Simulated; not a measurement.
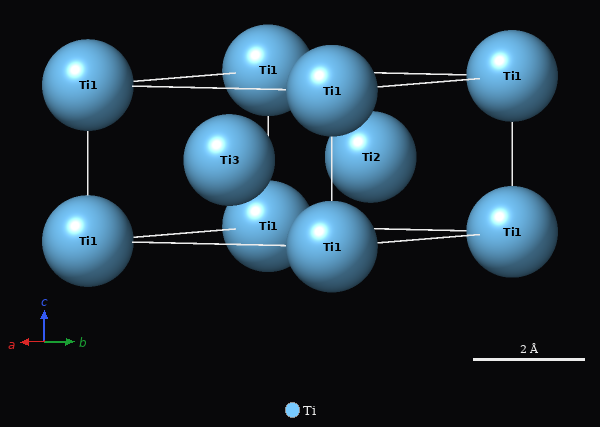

**Figure 1.** The structure as given in the input (spheres-only view of the cell of the calculation, seen at an oblique angle; atoms are numbered from 1 in the order of the input).

**Run report: Ti, single-point calculation**

System: Ti (3 atoms in the cell).
Method: DFT, PBE, plane waves, PAW, no spin polarisation.

The structure derives from an entry of the Crystallography Open Database. Figures and captions count atoms from 1; the log counts them from 0 in places.

## What the program printed
```
Warning: basis.ecutwfc = 400 eV is below the records' recommended 420 eV, and the density's cutoff is lower with it unless basis.ecutrho_ratio is high enough to keep the records' density cutoff: compare with a run at a higher cutoff
Engine: dft, aarch64-unknown-linux-gnu
Pseudopotentials: kind: paw
Pseudopotential: Ti, paw, valence charge 12, recommended cutoff 420 eV (normal), Ti.paw
Functional definition: PBE
  parameter kappa = 0.804
  parameter beta = 0.06672455060314922
  exchange = pbe_x(kappa = kappa, mu = beta*pi^2/3)
  correlation = pbe_c(beta = beta)
Crystal: 3 atoms, lattice volume = 51.431 Å³
Basis set: ecut = 400 eV, 939 PW (Γ), exchange–correlation on 60×60×40 points (8 copies of the dense FFT grid, shifted against one another)
Bands: 22, of which v1, the nominal top of the filled ones, is band 18 counted from 1 (17 counted from 0)
Symmetry: 24 space group operations
Space group: P6/mmm (ITA 191), of the structure as read, at distance tolerance 3.7e-5 Å
k-points: 152 of 2016
Non-local potential: Ti, projectors of the file, l = 0: 3, l = 1: 2, l = 2: 3, l = 3: 1
PAW form: soft (Blöchl's): semilocal exchange-correlation on the pseudo side does not see the compensation charge
PAW one-centre angular grid: Ti, 590 points (default); XC on 64 Gauss nodes
Initial density: superposition of atomic densities (neutral atoms: chi_scale 0, normalization atom), corrected by the library's trained network
Initial wavefunctions: pseudopotential atomic-orbital guess
Functional: x = pbe(κ = 0.804, μ = 0.2195149727645171), c = pbe(β = 0.06672455060314922)
SCF iter   1: F=—  HF=-7499.035540 eV  |F-HF|=—  |Δ(HF+E_count)|=         —  Δρ=1.10e-2  dr2=8.65e-2  ethr=1.77e-3  ⟨swp⟩=3.9  Hψ=11163  notcnv=0
preconditioner: auto → none  [metal: Δε(μ)=0.021 eV  Ē_g=2.460 eV  σ=0.100 eV  W_gap=0.12  n_scr=8 (ndim 8)  ℏωp=17.9 eV  f_vac=0.000  D(μ)=2.45/eV (n_scr^D=26)  sad-step TF]
SCF iter   2: F=—  HF=-7499.027632 eV  |F-HF|=—  |Δ(HF+E_count)|=   7.91e-3  Δρ=6.99e-3  dr2=4.09e-2  ethr=2.40e-4  ⟨swp⟩=1.0  Hψ=4561  notcnv=0
SCF iter   3: F=—  HF=-7499.023375 eV  |F-HF|=—  |Δ(HF+E_count)|=   4.26e-3  Δρ=9.37e-4  dr2=8.91e-4  ethr=1.14e-4  ⟨swp⟩=2.0  Hψ=4298  notcnv=0
SCF iter   4: F=—  HF=-7499.023334 eV  |F-HF|=—  |Δ(HF+E_count)|=   4.11e-5  Δρ=2.77e-4  dr2=8.01e-5  ethr=2.47e-6  ⟨swp⟩=2.0  Hψ=4143  notcnv=0
SCF iter   5: F=—  HF=-7499.023284 eV  |F-HF|=—  |Δ(HF+E_count)|=   5.05e-5  Δρ=6.46e-5  dr2=2.52e-6  ethr=2.23e-7  ⟨swp⟩=1.7  Hψ=3602  notcnv=0
SCF iter   6: F=—  HF=-7499.023284 eV  |F-HF|=—  |Δ(HF+E_count)|=   7.75e-8  Δρ=1.51e-5  dr2=1.69e-7  ethr=6.99e-9  ⟨swp⟩=2.1  Hψ=4442  notcnv=0
SCF iter   7: F=-7499.023284 eV  HF=-7499.023284 eV  |F-HF|=7.63e-10  |Δ(HF+E_count)|=   9.00e-9  Δρ=2.08e-6  dr2=1.87e-9  ethr=2.78e-10  ⟨swp⟩=4.1  Hψ=10217  notcnv=0
SCF 1 converged in 7 iterations: F = -7499.023284 eV  dr2 = 1.87e-9
  greatest PAW one-centre occupation: 0.999 electrons in one spin orbital (limit 2), on the Ti atom at site 0 (counted from 0), in its partial waves of l = 0
```

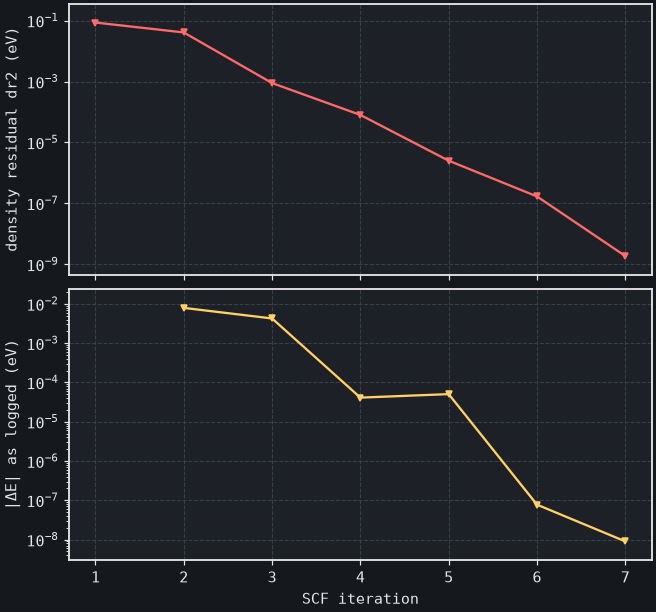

**Figure 2.** Convergence of the self-consistent field: density residual dr2 and size of the energy change against the SCF iteration. The residual falls at every step.

```
SCF converged after 7 iterations
Free energy (F): -7499.023284 eV
Harris-Foulkes:  -7499.023284 eV  (|F-HF|=7.63e-10)
Internal energy: -7499.009878 eV  (E = F + TS)
E sigma→0 (E₀):  -7499.016581 eV
Entropy (-TS):   -0.013406 eV (-4.469 meV/atom)
Fermi energy:    13.466309 eV
--- Per-component energies (eV) ---
  E_band       = -466.231871
  E_kinetic    = 817.949395
  E_local      = -2426.635131  (includes V_loc(G=0)·N_el)
  E_nonlocal   = 24.485222
  E_hartree    = 998.629380
  E_xc         = -292.672640
  E_vxc        = -366.186172  (∫ρ·V_xc dr)
  E_paw        = -3143.033084  (= ΣΔE_a)
  E_vpaw       = -513.102487  (= ΣTr[D̂ρ^β])
  E_aug_tail   = 0.000551  (compensation charges beyond the density's cutoff)
  E_ewald      = -3477.733571
  E_smearing   = -0.013406  (= −TS)
  E_closure    = -0.000000  (closes the sum)
  Σ components = -7499.023284   (vs F -7499.023284, Δ=0.00e0)
--- Forces (eV/Å), atoms counted from 1 ---
  atom   1  Ti    -0.00000000     0.00000000     0.00000000
  atom   2  Ti    -0.00000000     0.00000000     0.00000000
  atom   3  Ti    -0.00000000    -0.00000000     0.00000000
  max |Σ_I F_I| component: 1.48e-16 eV/Å
--- Stress (GPa, compression-positive) ---
        0.010174       0.000000      -0.000000
        0.000000       0.010174      -0.000000
       -0.000000      -0.000000       0.024518
  P = ⅓ Tr σ = 0.0150 GPa (0.150 kbar)
--- Band table (eV; the first three rows and the last of 152) ---
  k-point 0: bands = ["-43.3826", "-43.1181", "-42.9541", "-19.7096", "-19.7096", "-19.5989", "-19.5989", "-19.3241", "-19.1232", "-19.0410", "-19.0088", "-19.0088", "7.3891", "11.5303", "12.7582", "12.7582", "12.8504", "12.8504", "13.4449", "14.1472", "14.7600", "14.7600"]
  k-point 1: bands = ["-43.3793", "-43.1159", "-42.9515", "-19.7049", "-19.7049", "-19.5958", "-19.5958", "-19.3450", "-19.1486", "-19.0622", "-19.0091", "-19.0091", "7.5049", "11.6209", "12.6824", "12.6824", "12.7949", "12.7949", "13.5969", "14.2454", "14.7192", "14.7192"]
  k-point 2: bands = ["-43.3700", "-43.1099", "-42.9442", "-19.6914", "-19.6914", "-19.5873", "-19.5873", "-19.4032", "-19.2193", "-19.1212", "-19.0101", "-19.0101", "7.8435", "11.8646", "12.4739", "12.4739", "12.6437", "12.6437", "14.0408", "14.5371", "14.6602", "14.6602"]
  k-point 151: bands = ["-43.3145", "-42.9886", "-42.9886", "-19.8551", "-19.7090", "-19.7090", "-19.4753", "-19.4452", "-19.4452", "-19.2805", "-19.2805", "-18.9451", "10.8439", "12.0458", "12.0458", "12.3607", "12.3607", "12.5196", "14.1274", "14.1274", "14.2527", "14.2527"]
```

This output came from the following input.

## Input file
```yaml
crystal:
  lattice:
    - [4.5797919969, 0.0, 0.0]
    - [-2.2898959984, 3.9662162133, 0.0]
    - [0.0, 0.0, 2.831406133]
  atoms:
    - { symbol: Ti, position: [0.0, 0.0, 0.0] }
    - { symbol: Ti, position: [0.3333333333, 0.6666666667, 0.5] }
    - { symbol: Ti, position: [0.6666666667, 0.3333333333, 0.5] }
basis:
  ecutwfc: "400 eV"
kpoints:
  mp_grid: { grid: [12, 12, 14] }
hamiltonian:
  xc: pbe
scf:
  occupations: { method: gaussian, width: 0.1 }
output:
  forces: true
  eigenvalues: true
  stress: true
```

Run as:
```bash
dft run input.yaml --threads 1 --pin off --max-ram 2560MiB --backend cpu --events-out ev --progress --plain --runs-dir out
```

## Key numbers

| quantity | value |
| --- | --- |
| outcome | converged |
| space group (tolerance 0.01 Å) | P6/mmm (191) |
| electrons treated | 36 |
| free energy | −7499.0233 eV |
| Fermi energy | 13.466 eV |
| gap on the k-point mesh | none (metallic) |
| pressure | 0.01 GPa |
| largest force (length of the vector) | under 0.001 eV/Å |
| hardware | 1 thread of Arm Neoverse V1, 24 GiB of memory available, shared host |
| wall time | 7.6 s |
| peak memory | 0.39 GiB |

## Remarks

Settings chosen away from the usual ones: basis.ecutwfc set to 400 eV (from 420). These settings are looser than, or depart from, a standard set-up, so the numbers are not reference values for this system. Warnings of the run: the cutoff is below the recommended one.
